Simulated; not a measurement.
# YbBi₂IO₄ seen along its three axes

YbBi₂IO₄ (space group P4/mmm, No. 123); a = 3.900 Å and c = 9.513 Å. This is the relaxed structure, by PBE with D3(BJ) dispersion.

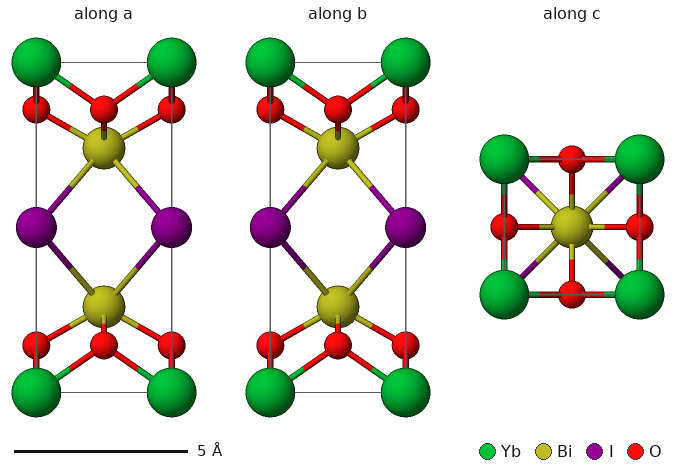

Down c the outline of the cell is a square, 3.90 Å on a side. The other two views show the cell's height c = 9.51 Å.

Atoms that lie behind one another merge in such a view: the 22 balls drawn show at 14 places down a, 14 places down b and 9 places down c.

Run time: 43 s on 8 threads of Arm Neoverse V2, shared host (cell relaxation, PBE+D3(BJ), spin-polarised, YbBi2IO4, 8 atoms, k-mesh 6×6×4, cutoff 420 eV).
